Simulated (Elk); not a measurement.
## Bands of MnGa4 in the lowest magnetic state tried

How do the spin channels of MnGa4 fill?

Main program and level: Elk 11.2.3 (patched build); PBE; all-electron APW+lo, Dirac cores, scalar-relativistic bands.

### 1. Set-up

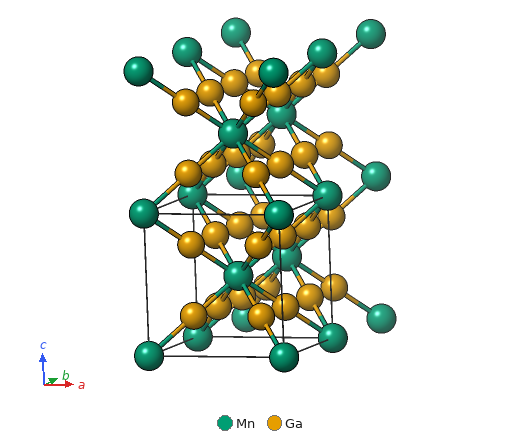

The starting structure, seen slightly off an axis (manganese teal, gallium orange). 1×2×2 cells are drawn. This picture shows the conventional cell, with its axes. Some periodic images of atoms are drawn too.

The cell comes from a database of computed structures and need not be the stable phase.

### 2. Ground-state run

Bands and densities of states are read from a converged potential, so the magnetic state comes first.

This is the lowest of the starts that converged (ferro +).

Moments are seeded by fields in the spheres (the last three columns under atoms), set against the wanted direction and reduced each loop.

Contents of elk.in:

```
tasks
  0

xctype
  20

rgkmax
  7.0

nempty
  12

swidth
  0.005

reducebf
  0.5

epsengy
  1e-05

maxscl
  100

lmaxi
  3

spinpol
  .true.

sppath
  './'

avec
  -5.23806455170 5.23806455170 5.23806455170
  5.23806455170 -5.23806455170 5.23806455170
  5.23806455170 5.23806455170 -5.23806455170

atoms
  2
  'Mn.in'
  1
  0.0000000000 0.0000000000 0.0000000000   0.000000 0.000000 -0.105000
  'Ga.in'
  4
  0.0000000000 0.0000000000 0.5000000000   0.000000 0.000000 0.000000
  0.0000000000 0.5000000000 0.0000000000   0.000000 0.000000 0.000000
  0.5000000000 0.0000000000 0.0000000000   0.000000 0.000000 0.000000
  0.5000000000 0.5000000000 0.5000000000   0.000000 0.000000 0.000000

ngridk
  6 6 6
```

Launch:

```console
$ OMP_NUM_THREADS=2 elk
```

Numbers of over 12 decimals in the logs are rounded to 6 here.

Log:

```text
Warning(gndstate): core states of species 2 leak from the muffin-tin :   0.1707809587E-02

--- INFO.OUT ---
┌─────────────────────────┐
│ Elk code version 11.2.3 │
└─────────────────────────┘

All units are atomic (Hartree, Bohr, etc.)

┌─────────────────────────────────────────────────┐
│ Ground-state run starting from atomic densities │
└─────────────────────────────────────────────────┘

Lattice vectors :
  -5.238064552       5.238064552       5.238064552
   5.238064552      -5.238064552       5.238064552
   5.238064552       5.238064552      -5.238064552

Species : 1 (Mn)
 parameters loaded from : Mn.in
 name : manganese
 nuclear charge    :   -25.00000000
 electronic charge :    25.00000000
 atomic mass :    100145.9370
 muffin-tin radius :    2.243148484
 number of radial points in muffin-tin :    993
 inner part over the whole radius :   0.9996597276E-02
 number on inner part of muffin-tin    :    699
 approximate nuclear radius :   0.7074591925E-04
 number of mesh points to nuclear radius :    331
 atomic positions (lattice), magnetic fields (Cartesian) :
  1 :   0.00000000  0.00000000  0.00000000    0.00000000  0.00000000 -0.10500000

Species : 2 (Ga)
 parameters loaded from : Ga.in
 name : gallium
 nuclear charge    :   -31.00000000
 electronic charge :    31.00000000
 atomic mass :    127097.2539
 muffin-tin radius :    2.243148484
 number of radial points in muffin-tin :    993
 inner part over the whole radius :   0.9993306840E-02
 number on inner part of muffin-tin    :    701
 approximate nuclear radius :   0.7562051033E-04
 number of mesh points to nuclear radius :    340
 atomic positions (lattice), magnetic fields (Cartesian) :
  1 :   0.00000000  0.00000000  0.50000000    0.00000000  0.00000000  0.00000000
  2 :   0.00000000  0.50000000  0.00000000    0.00000000  0.00000000  0.00000000
  3 :   0.50000000  0.00000000  0.00000000    0.00000000  0.00000000  0.00000000
  4 :   0.50000000  0.50000000  0.50000000    0.00000000  0.00000000  0.00000000

Total number of atoms per unit cell :    5
Total muffin-tin volume :    236.3919488
 ratio of muffin-tin to unit cell volume :   0.4112066706

Spin treatment :
 spin-polarised
 global magnetic field (Cartesian) :    0.000000000       0.000000000       0.000000000
 collinear magnetisation in z-direction

Number of Bravais lattice symmetries :   48
Number of crystal symmetries         :   48
Crystal has inversion symmetry
Real symmetric eigensolver will be used

k-point grid :      6     6     6
k-point offset :    0.000000000       0.000000000       0.000000000
k-point set is reduced with full crystal symmetry group
Total number of k-points :       16

Muffin-tin radius times maximum |G+k| :    7.000000000
 using average radius
Maximum |G+k| for APW functions       :    3.120613749
Maximum (1/2)|G+k|²                   :    4.869115084
Maximum |G| for potential and density :    12.00000000
Constant for pseudocharge density :    7
 order of it for each species :   14  14
 order of it for pair densities of each species (exact exchange by exxq0 0: 14) :   10  10
Radial integration step length :    1

G-vector grid sizes :     35    35    35
Number of G-vectors :    16757

Maximum angular momentum used for
 APW functions            :    8
 outer part of muffin-tin :    6
 inner part of muffin-tin :    3

Number of empty states         :     60
Total number of valence states :    188
Total number of core states    :     82

Third-order local-orbitals added for an l without core states : T
Total number of local-orbitals :     99

Exchange-correlation functional :     20     0     0
 Perdew-Burke-Ernzerhof, Phys. Rev. Lett. 77, 3865 (1996)
 gradient requirement :    1
 generalised gradient approximation (GGA)

Smearing type :    3
 Fermi-Dirac
Smearing width :   0.5000000000E-02
Effective electronic temperature (K) :    1578.875124

Mixing type :    3
 Broyden mixing, J. Phys. A: Math. Gen. 17, L317 (1984)

Kohn-Sham potential initialised from atomic data

┌──────────────────────────────┐
│ Self-consistent loop started │
└──────────────────────────────┘

┌─────────────────┐
│ Loop number : 1 │
└─────────────────┘

Energies :
 Fermi                       :     0.129782
 sum of occupied eigenvalues :     -5144.0932409567
 electron kinetic            :      9108.6682775758
 core electron kinetic       :      8447.3694881964
 Coulomb                     :     -17687.398693771
 Coulomb potential           :     -13761.942954566
 nuclear-nuclear             :     -1268.2960072395
 electron-nuclear            :     -19111.139171005
 Hartree                     :      2692.0364844738
 Madelung                    :     -10806.427216488
 xc potential                :     -490.76278314329
 xc effective B-field        :    -0.25021676532367E-01
 external B-field            :      0.000000
 exchange                    :     -348.94041277021
 correlation                 :     -7.207193
 electron entropic           :    -0.35608702259773E-02
 total energy                :     -8934.8815832241
 (external B-field energy excluded from total)

Density of states at Fermi energy :    42.57463081
 (states/Hartree/unit cell)

Estimated indirect band gap :   0.4534691494E-02
 from k-point 2 to k-point 12
Estimated direct band gap   :   0.1834689981E-01
 at k-point 5

Charges :
 core                        :    82.00000000
 valence                     :    67.00000000
 interstitial                :    6.679435798
 muffin-tins (core leakage)
  species : 1 (Mn)
   atom 1                    :    25.85498469     ( -0.2207844698E-06)
  species : 2 (Ga)
   atom 1                    :    29.11639488     (  0.1790612753E-02)
   atom 2                    :    29.11639488     (  0.1790612753E-02)
   atom 3                    :    29.11639488     (  0.1790612753E-02)
   atom 4                    :    29.11639488     (  0.1790612753E-02)
 total in muffin-tins        :    142.3205642
 total calculated charge     :    148.9924164
 total charge                :    149.0000000
 error                       :   0.7583596516E-02

Moments :
 interstitial                :  -0.4469248949E-01
 muffin-tins
  species : 1 (Mn)
   atom 1                    :    1.071273476
  species : 2 (Ga)
   atom 1                    :  -0.2448267908E-01
   atom 2                    :  -0.2448267908E-01
   atom 3                    :  -0.2448267908E-01
   atom 4                    :  -0.2448267908E-01
 total in muffin-tins        :   0.9733427600
 total moment                :   0.9286502706

[... earlier loops left out ...]

┌──────────────────┐
│ Loop number : 23 │
└──────────────────┘

Energies :
 Fermi                       :     0.251283
 sum of occupied eigenvalues :     -5133.5051952106
 electron kinetic            :      9103.9182811539
 core electron kinetic       :      8447.0993494778
 Coulomb                     :     -17683.905840367
 Coulomb potential           :     -13775.717176049
 nuclear-nuclear             :     -1268.2960072395
 electron-nuclear            :     -19089.685701199
 Hartree                     :      2674.0758680708
 Madelung                    :     -10796.047252343
 xc potential                :     -461.70204897708
 xc effective B-field        :    -0.42456395709216E-02
 external B-field            :      0.000000
 exchange                    :     -347.95583685127
 correlation                 :     -7.201676
 electron entropic           :    -0.53012819265072E-02
 total energy                :     -8935.1503735283
 (external B-field energy excluded from total)

Density of states at Fermi energy :    62.69765191
 (states/Hartree/unit cell)

Estimated indirect band gap :   0.1439141959E-02
 from k-point 15 to k-point 10
Estimated direct band gap   :   0.1367285113E-01
 at k-point 5

Charges :
 core                        :    82.00000000
 valence                     :    67.00000000
 interstitial                :    7.623020437
 muffin-tins (core leakage)
  species : 1 (Mn)
   atom 1                    :    23.81540963     ( -0.2207854433E-06)
  species : 2 (Ga)
   atom 1                    :    29.39039248     (  0.1707809587E-02)
   atom 2                    :    29.39039248     (  0.1707809587E-02)
   atom 3                    :    29.39039248     (  0.1707809587E-02)
   atom 4                    :    29.39039248     (  0.1707809587E-02)
 total in muffin-tins        :    141.3769796
 total calculated charge     :    148.9928309
 total charge                :    149.0000000
 error                       :   0.7169066860E-02

Moments :
 interstitial                :  -0.6030689077E-02
 muffin-tins
  species : 1 (Mn)
   atom 1                    :   0.4082701188
  species : 2 (Ga)
   atom 1                    :  -0.9193595596E-02
   atom 2                    :  -0.9193595596E-02
   atom 3                    :  -0.9193595596E-02
   atom 4                    :  -0.9193595596E-02
 total in muffin-tins        :   0.3714957364
 total moment                :   0.3654650473

┌──────────────────────────────┐
│ Self-consistent loop stopped │
└──────────────────────────────┘

Warning : core states of species 2 leak from the muffin-tin :   0.1707809587E-02

Wrote STATE.OUT
```

The job ended after 4.8 min (2 threads of Arm Neoverse V1, shared host; peak memory 0.28 GiB).

Spin moment in the muffin-tin sphere by atom:

| atom | spin moment in the muffin-tin sphere (μB) |
| --- | --- |
| Mn1 | 0.408 |
| Ga2 | -0.009 |
| Ga3 | -0.009 |
| Ga4 | -0.009 |
| Ga5 | -0.009 |

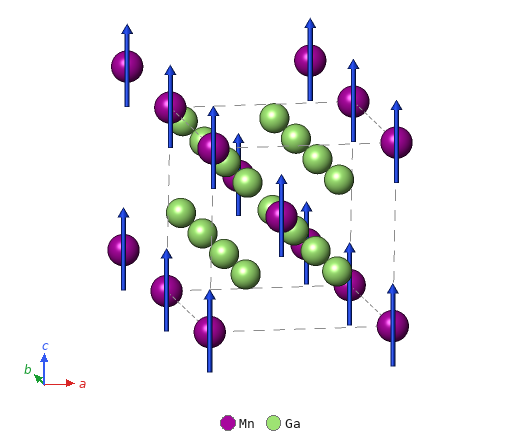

Spin moment in the muffin-tin sphere as arrows, the longest 0.408 μB. Up and down stand for the sign. Arrows give size and sign along the axis of quantisation, drawn up and down the page. 1×2×1 conventional cells are drawn. Some periodic images of atoms are drawn too.

This step gave:

| Property | Result |
| --- | --- |
| density of states at the Fermi level | 2.304 states/eV/cell |
| moment between the spheres | -0.006031 μB |
| magnetization | 0.3655 μB |
| final state | ferromagnetic |

### 3. Bands and density of states

The potential is kept. Point names follow a standard table for this cell's lattice and can differ from other conventions. The density of states is interpolated from the levels on the mesh (so its value at the Fermi level can differ from the smeared one of the ground-state run), and the bands are solved anew along a path of special points.

elk.in: that of step 2 with these lines changed.

```diff
@@ -1,3 +1,7 @@
 tasks
-  0
+  10
+  20
+  15
+  33
+  73
 
@@ -42,3 +46,3 @@
   1
-  0.0000000000 0.0000000000 0.0000000000   0.000000 0.000000 -0.105000
+  0.0000000000 0.0000000000 0.0000000000   0.000000 0.000000 -0.000105
   'Ga.in'
@@ -52 +56,22 @@
   6 6 6
+
+wplot
+  300 60 1
+  -0.35000 0.25000
+
+plot1d
+  7 84
+  0.00000000 0.00000000 0.00000000
+  0.50000000 -0.50000000 0.50000000
+  0.00000000 0.00000000 0.50000000
+  0.00000000 0.00000000 0.00000000
+  0.25000000 0.25000000 0.25000000
+  0.50000000 -0.50000000 0.50000000
+  0.25000000 0.25000000 0.25000000
+
+plot3d
+  0 0 0
+  1 0 0
+  0 1 0
+  0 0 1
+  25 25 25
```

Launch:

```console
$ OMP_NUM_THREADS=2 elk
```

Log:

```text
┌─────────────────────────────────┐
│ Elk code version 11.2.3 started │
└─────────────────────────────────┘

Info(readinput): the functional depends on the density's gradient
 muffin-tin radial points multiplied by    2.00000
 (not where nrmtscf is given)

┌───────────────────┐
│ Current task : 10 │
└───────────────────┘
Info(checkmt): changed muffin-tin radius of species 1 (Mn) from   2.4000 to   2.2431
Info(checkmt): changed muffin-tin radius of species 2 (Ga) from   2.4000 to   2.2431

Info(writedos):
 Total density of states written to TDOS.OUT

 Partial density of states written to PDOS_Sss_Aaaaa.OUT
 for all species and atoms

 Spin-quantisation axis :    0.000000000       0.000000000       1.000000000

 Eigenvalues of a random matrix symmetrised with the site
 symmetries in the Yₗₘ basis written to ELMIREP.OUT for all
 species and atoms. Degenerate eigenvalues correspond to
 irreducible representations of each site symmetry group

 Interstitial density of states written to IDOS.OUT

 Fermi energy is at zero in plots

 DOS units are states/Hartree/unit cell

┌───────────────────┐
│ Current task : 20 │
└───────────────────┘

Info(bandstr):
 Band structure plot written to BAND.OUT

 Fermi energy is at zero in plot

 Vertex location lines written to BANDLINES.OUT

┌───────────────────┐
│ Current task : 15 │
└───────────────────┘

Info(writelsj):
 muffin-tin L, S and J expectation values written to LSJ.OUT

┌───────────────────┐
│ Current task : 33 │
└───────────────────┘

Info(rhoplot): 3D density plot written to RHO3D.OUT

┌───────────────────┐
│ Current task : 73 │
└───────────────────┘

Info(vecplot):
 3D magnetisation density written to MAG3D.OUT

┌──────────────────┐
│ Elk code stopped │
└──────────────────┘
```

The job ended after 3.1 min (2 threads; peak memory 0.38 GiB; 5.7 min of CPU time).

The electronic bands at the labelled points (eV, zero at the Fermi level; # counts the bands kept):

| point | up #10 | up #11 | up #12 | up #13 | down #9 | down #10 | down #11 | down #12 |
| --- | --- | --- | --- | --- | --- | --- | --- | --- |
| Γ | -1.14 | -1.14 | -1.14 | 1.41 | -1.14 | -1.14 | -0.91 | -0.91 |
| H | -0.14 | -0.14 | 2.39 | 3.60 | -2.26 | 0.36 | 0.36 | 2.37 |
| N | 0.38 | 0.46 | 1.07 | 2.52 | -1.39 | 0.69 | 0.71 | 1.08 |
| Γ | -1.14 | -1.14 | -1.14 | 1.41 | -1.14 | -1.14 | -0.91 | -0.91 |
| P | 2.77 | 2.77 | 2.77 | 3.11 | -1.30 | 2.77 | 2.77 | 2.77 |
| H | -0.14 | -0.14 | 2.39 | 3.60 | -2.26 | 0.36 | 0.36 | 2.37 |
| P | 2.77 | 2.77 | 2.77 | 3.11 | -1.30 | 2.77 | 2.77 | 2.77 |

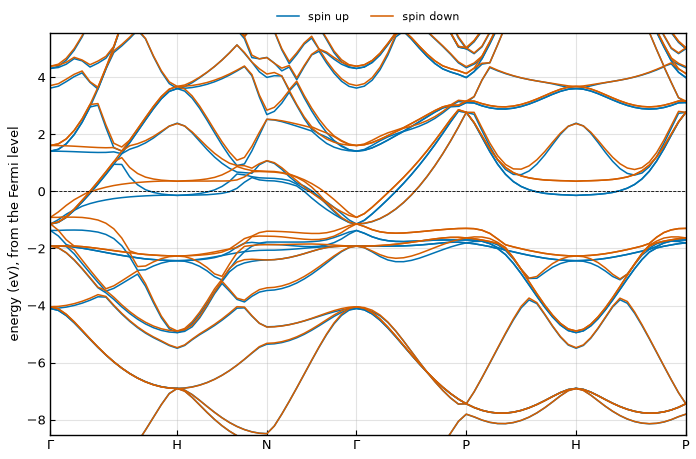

Electronic bands along the path; the two colours are the two spins.

The density of states has structure finer than the step of the table below, so its rows give means over 1 eV, whole bins alone (the curve runs from -9.52 to 6.75 eV). Peaks (eV: height): up -2.0: 6.93, 0.5: 2.59, 2.0: 1.66; down -1.9: 5.86, -1.4: 2.84, 0.4: 2.85, 0.8: 3.11; Mn1 d up -2.0: 3.48, -0.1: 1.18; Mn1 d down -1.9: 2.80, -1.4: 1.62, 0.4: 1.57, 0.8: 1.59; Ga2 p up -2.0: 0.299, 0.5: 0.106, 3.0: 0.095, 4.7: 0.0857.

The density of states by energy, zero at the Fermi level; means over each step; values in states/eV/cell:

| energy (eV) | up | down | Mn1 d up | Mn1 d down | Ga2 p up | Ga2 p down |
| --- | --- | --- | --- | --- | --- | --- |
| -9 | 0.527 | 0.527 | 0.00218 | 0.00208 | 0.00650 | 0.00650 |
| -8 | 0.420 | 0.421 | 0.00373 | 0.00347 | 0.00674 | 0.00664 |
| -7 | 0.791 | 0.787 | 0.0174 | 0.0151 | 0.0122 | 0.0123 |
| -6 | 0.819 | 0.812 | 0.0547 | 0.0499 | 0.0145 | 0.0145 |
| -5 | 0.638 | 0.618 | 0.0722 | 0.0638 | 0.0191 | 0.0182 |
| -4 | 0.727 | 0.715 | 0.120 | 0.101 | 0.0326 | 0.0330 |
| -3 | 1.14 | 1.00 | 0.344 | 0.243 | 0.0559 | 0.0532 |
| -2 | 3.56 | 3.11 | 1.82 | 1.39 | 0.139 | 0.144 |
| -1 | 0.0691 | 0.663 | 0.0252 | 0.375 | 0.00390 | 0.0169 |
| 0 | 1.49 | 1.03 | 0.714 | 0.506 | 0.0606 | 0.0421 |
| 1 | 1.39 | 1.81 | 0.559 | 0.845 | 0.0576 | 0.0667 |
| 2 | 1.17 | 1.17 | 0.299 | 0.339 | 0.0580 | 0.0538 |
| 3 | 1.07 | 1.11 | 0.188 | 0.216 | 0.0652 | 0.0660 |
| 4 | 0.885 | 0.866 | 0.110 | 0.123 | 0.0532 | 0.0508 |
| 5 | 1.22 | 1.22 | 0.0943 | 0.106 | 0.0717 | 0.0726 |
| 6 | 1.00 | 1.02 | 0.0614 | 0.0693 | 0.0572 | 0.0566 |

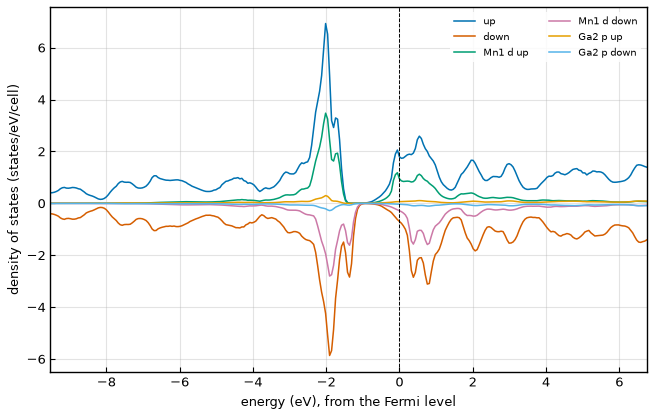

Density of states, plotted against energy. Down spins are drawn negative.

### 4. Outcome

* state: ferromagnetic
* largest moment: 0.408 μB

In words: Right at the Fermi level (the table gives means over its steps) the density of states is 1.8 states/eV a cell for spin up and 0.70 for spin down. Within the window shown, the centres of the Mn1 d states of the two spins lie 0.35 eV apart, a rough measure of the splitting of the spins. The state is the lowest of the starts that converged; no opposed start was among them. These are Kohn–Sham levels without spin–orbit coupling.

[Logs and program files are shortened in this print: banners, set-up blocks, solver, clock and traceback lines can be left out without a mark of their own.]

[Logs are printed without paths, hosts, clocks, repeated set-up lines and the standing remarks that a program may print on its own settings, such as how far it seeks lower states.]

[Hosts, paths, dates, database ids (printed as entryN), source tags and the programs' standing remarks are cut or masked in the printed files.]

[Where a cell is said to come from a database of computed structures, the database is the Materials Project.]
